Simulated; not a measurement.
# V_Cl in SrCl2 (Fm-3m), charge −1, part 2 of 2

One charge state (−1) of a vacancy in SrCl2 (Fm-3m), run in a cell of 54 host atoms with 1 Cl taken out.

Plane-wave PAW DFT, PBEsol; relaxation and single points of a defect supercell at fixed charge in a uniform background.

So far: Starting point; Geometry, PBEsol.

### Step 3. Single point

Level of this step: plane-wave PAW DFT, PBEsol; single point of a charged defect supercell on the structure relaxed with PBEsol.

Defect states can disperse in a cell of this size, so the energy is taken again at a 2×2×2 shifted mesh, on the relaxed structure. This run also reports how far each state near the gap is spread.

The sampling is now a 2×2×2 shifted mesh.

Input file qm1.point/input.yaml:

```yaml
crystal:
  checkpoint: "../qm1.relax.run"
  host: checkpoint
total_charge: -1
basis:
  ecutwfc: 420
  xc_grid: 2
hamiltonian:
  xc: pbesol
kpoints:
  mp_grid: { grid: [2, 2, 2], shift: [0.5, 0.5, 0.5] }
scf:
  occupations: { method: fermi_dirac, width: 0.01 }
  max_iter: 80
output:
  forces: true
  eigenvalues: true
  charged_corrections:
    epsilon: 3.02
    static_epsilon: 7.8
    defect_position: [0.625, 0.416667, 0.416667]
  eigenstates: { localisation: true }
  populations: true
  band_densities: [{ bands: [v1, v1] }, { bands: [c1, c1] }]
  write_density: true
  write_potential: true
  volumetric_format: npy
checkpoint:
  read: "../qm1.relax.run"
  write: "../qm1.point.run"
  compress: false
  write_wavefunctions: false
  write_every: 100000
```

On the command line:

```
> dft run input.yaml --threads 4 --pin off --max-ram 7536MiB --backend cpu --events-out ev --progress --plain --runs-dir out
```

Numbers of over 12 decimals in the logs are rounded to 6 here.

Log:

```text
[...]
crystal.checkpoint: the structure is that of <dir>, a `relax` run, at its step 5: its result, under pbesol at a charge of -1 e; 53 atoms read, 0 with a starting moment; crystal.structure_sha256 for this input is
[...]
Crystal: 53 atoms, lattice volume = 1483.219 Å³
Basis set: ecut = 420 eV, 29085 PW (Γ), exchange–correlation on 144×200×200 points (8 copies of the dense FFT grid, shifted against one another)
Bands: 266, of which v1, the nominal top of the filled ones, is band 213 counted from 1 (212 counted from 0)
Symmetry: 1 space group operations
[...]
k-points: 4 of 8 (time reversal used)
[...]
SCF iter   6: F=-100111.504848 eV  HF=-100111.504848 eV  |F-HF|=8.10e-8  |Δ(HF+E_count)|=   9.52e-7  Δρ=1.46e-6  dr2=6.69e-8  ethr=2.35e-11  ⟨swp⟩=17.0  Hψ=9490  notcnv=0
SCF 1 converged in 6 iterations: F = -100111.504848 eV  dr2 = 6.69e-8
[...]
SCF converged after 6 iterations
Free energy (F): -100111.504848 eV
[...]
Internal energy: -100111.504848 eV  (E = F + TS)
E sigma→0 (E₀):  -100111.504848 eV
Fermi energy:    8.149949 eV
[...]
--- Forces (eV/Å), atoms counted from 1 ---
  atom   1  Sr    -0.01159154     0.00186842     0.00139544
  atom   2  Cl    -0.02628174     0.00170285     0.00264168
  [... 2 atoms left out ...]
  atom   5  Cl     0.00737136     0.00024700    -0.03676109
  [... 5 atoms left out ...]
  atom  11  Cl     0.00309436    -0.03521201     0.00085898
  [... 1 atom left out ...]
  atom  13  Sr     0.04095794    -0.02248493    -0.02147567
  atom  14  Cl     0.02770995     0.00118477    -0.00464713
  [... 14 atoms left out ...]
  atom  29  Cl    -0.06139693    -0.01246102    -0.00980021
  [... 2 atoms left out ...]
  atom  32  Cl     0.00749303     0.04140249    -0.00381820
  [... 5 atoms left out ...]
  atom  38  Cl     0.00254137    -0.00232568     0.03995309
  [... 1 atom left out ...]
  atom  40  Sr     0.03086263     0.02422794     0.02913463
  [... 1 atom left out ...]
  atom  42  Sr    -0.02815301    -0.03588546     0.04432844
  [... 5 atoms left out ...]
  atom  48  Sr    -0.02798891     0.04023249    -0.04144934
  [... 5 atoms left out ...]
  max |Σ_I F_I| component: 4.11e-5 eV/Å
--- Charged-cell corrections in eV (Makov–Payne, q = -1.000 e, ε = 3.020 of the electrons, 7.800 with the ions) ---
[...]
E_corr1          = +0.586238  (monopole, q²α_M/2εL)
  F Makov-Payne    = n/a  (the rows are of the electrons' constant alone; dft place-levels tells what screens the charge)
[...]
--- Band table (eV) ---
[...]
[... further k-points left out ...]
--- Löwdin populations: 53 sites ---
  site symbol       q [e]
     0     Sr      8.3677
     1     Cl      7.7287
  [... 2 atoms left out ...]
     4     Cl      7.7225
  [... 5 atoms left out ...]
    10     Cl      7.7225
  [... 1 atom left out ...]
    12     Sr      8.5730
    13     Cl      7.7225
  [... 14 atoms left out ...]
    28     Cl      7.7230
  [... 2 atoms left out ...]
    31     Cl      7.7223
  [... 5 atoms left out ...]
    37     Cl      7.7223
  [... 1 atom left out ...]
    39     Sr      8.5731
  [... 1 atom left out ...]
    41     Sr      8.5912
  [... 5 atoms left out ...]
    47     Sr      8.5899
  [... 5 atoms left out ...]
  spilling = 0.010073 (of n_electrons = 426.000000)
--- Band densities, each state counted as filled ---
  window                                       electrons  max residual (eV)  cut levels
  bands: [v1, v1]                               2.000000             1.7e-9           0
  bands: [c1, c1]                               2.000000             4.8e-4           0
```

Run time: 2.2 min. Hardware: 4 threads of Arm Neoverse V1, shared host; peak memory 6.2 GiB; 8.4 min of CPU time.

Under PBEsol at a 2×2×2 shifted mesh the largest force component on this structure is 0.06 eV/Å.

States next to the filling edge at the first k-point, on the run's own zero (eigenstates.tsv). The participation number counts the atoms that a state is spread over, of 53; bands count from 0.

```
spin  band  energy (eV)  occupation  participation  largest share on  share
both   207        2.892        2.00           26.9               Cl2   0.11
both   208        2.943        2.00           12.8               Cl2   0.18
both   209        2.955        2.00           26.1              Cl20   0.05
both   210        3.047        2.00           33.5               Cl2   0.05
both   211        3.061        2.00           29.3               Cl2   0.09
both   212        7.665        2.00            9.2              Sr42   0.16
both   213        8.736        0.00           28.4              Sr42   0.09
both   214        8.768        0.00           31.6              Sr13   0.08
both   215        8.818        0.00           23.5              Sr40   0.10
both   216        8.870        0.00           47.7              Sr37   0.04
both   217        8.894        0.00           47.3              Sr51   0.04
```

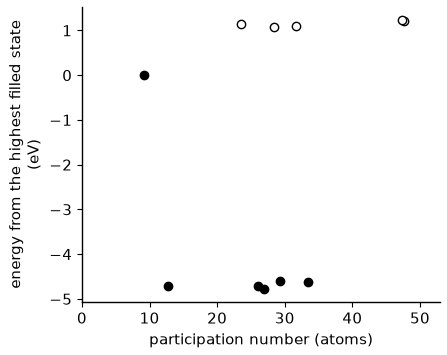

States next to the filling edge at the first k-point: energy against spread. Filled marks are occupied, open marks empty.

Under PBEsol at the first k-point of a 2×2×2 shifted mesh, the highest filled state is spread over 9 of 53 atoms, and the lowest empty one, 1.07 eV above it, is spread over 28 of 53 atoms.

Valence electrons by atom (Löwdin), nearest atoms first, with the excess over far atoms of the same element, which can also hold differences between inequivalent host sites (the log counts sites from 0):

```
atom  distance from the centre (Å)  electrons  excess
Sr42                          2.76      8.591   0.225
Sr48                          2.77      8.590   0.224
Sr13                          2.81      8.573   0.207
Sr40                          2.81      8.573   0.207
Cl32                          3.51      7.722   0.003
Cl29                          3.51      7.723   0.004
Cl14                          3.51      7.722   0.003
 Cl5                          3.51      7.723   0.003
```

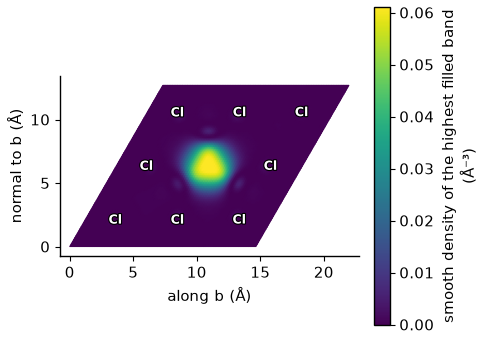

Smooth density of the highest filled band in the bc plane at fractional x = 0.625, through the centre, with atoms of Cl within 0.45 Å of it.

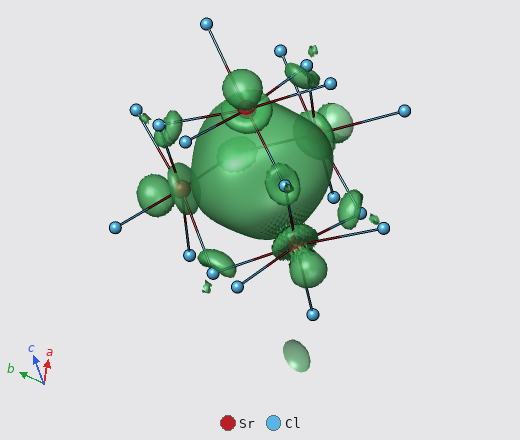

Surface of smooth density of the highest filled band = 0.0092 Å⁻³, which holds about 70 % of the integral of its size. Atoms within 5.5 Å of the centre are drawn.

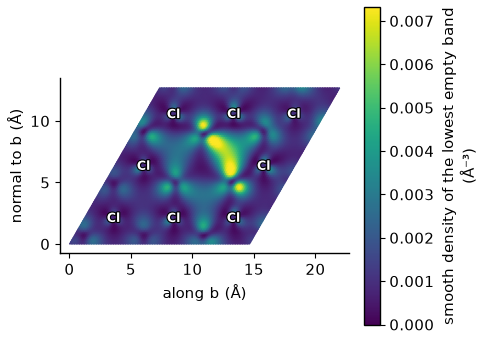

Smooth density of the lowest empty band in the bc plane at fractional x = 0.625, through the centre, with atoms of Cl within 0.45 Å of it.

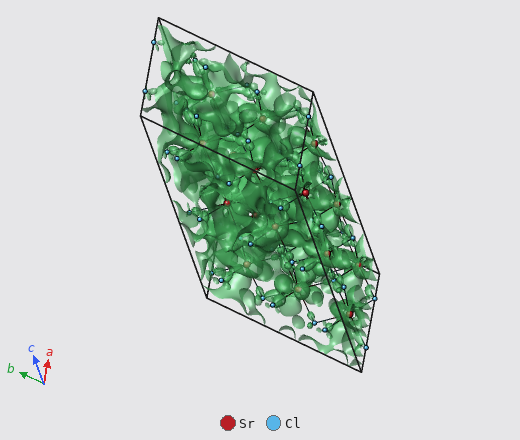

Surface of smooth density of the lowest empty band = 0.0012 Å⁻³, which holds about 70 % of the integral of its size. Bonds to atoms that aren't drawn are left out.

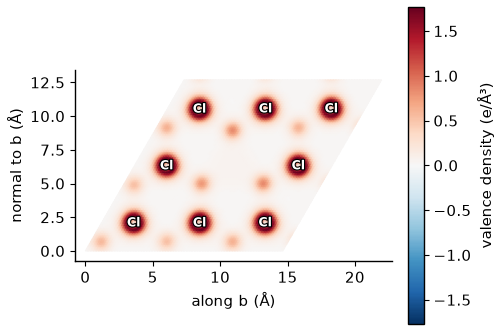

Valence density in the bc plane at fractional x = 0.625, through the centre, with atoms of Cl within 0.45 Å of it. It is the smooth field of the valence electrons, not physical close to the nuclei.

From the caveats of place-levels on the PBEsol run of this state at a 2×2×2 shifted mesh, each cut to its opening words:

- charge −1: its displacements don't fall off away from the defect: farther atoms stand 0.025 Å off the host's places

### Step 4. Summary of results

| Item | Value |
| --- | --- |
| charge | −1 |
| total moment | none, the run has no spin polarisation |
| energy gained in the first finished relaxation of this state as set up | 0.45 eV, from the randomly displaced start |
| largest displacement from the ideal sites | 0.23 Å |
| atoms nearest to the centre | Sr 2.76, Sr 2.77, Sr 2.81, Sr 2.81, Cl 3.51, Cl 3.51, Cl 3.51, Cl 3.51, Cl 3.52, Cl 3.52 Å |
| correction by place-levels, image charge and alignment (PBEsol) | 0.34 eV |
| highest filled state at the first k-point | spread over 9 of 53 atoms |
| lowest empty state at the first k-point | 1.07 eV above it, spread over 28 of 53 atoms |

At charge −1 the cell relaxes by 0.45 eV from its start (a figure that depends in part on that start) in its first finished relaxation; after the last one (PBEsol) atoms stand up to 0.23 Å from the ideal sites; at the first k-point the highest filled state is spread over 9 of 53 atoms and the lowest empty one lies 1.07 eV above it. place-levels (PBEsol) holds charge −1 at 0 μB, and puts (0/−1) at 4.94 eV above the valence top, with a gap of 5.25 eV. The energy fell by 0.445 eV from the randomly displaced start; against the sites as typed, Sr42 ends farthest off, by 0.23 Å, once the mean shift is taken out. Against a neutral run at the same places, place-levels reads the difference in charge as narrow (1.19 Å where it is widest against the cell, wide from 1.38 Å); the carrier so read can be that of either run. Limits: PBEsol makes the gap too small and tends to spread out bound carriers.

[Logs are printed without paths, hosts, clocks, repeated set-up lines and the standing remarks that a program may print on its own settings, such as how far it seeks lower states.]

[Hosts, paths, dates, database ids (printed as entryN), source tags and the programs' standing remarks are cut or masked in the printed files.]

[A defect's name tells the site on which it was built; relaxed atoms can leave that site.]

[For some hosts the program warned that the k-mesh of the response run may be too coarse for force constants and the static dielectric constant; such warnings are not shown here.]
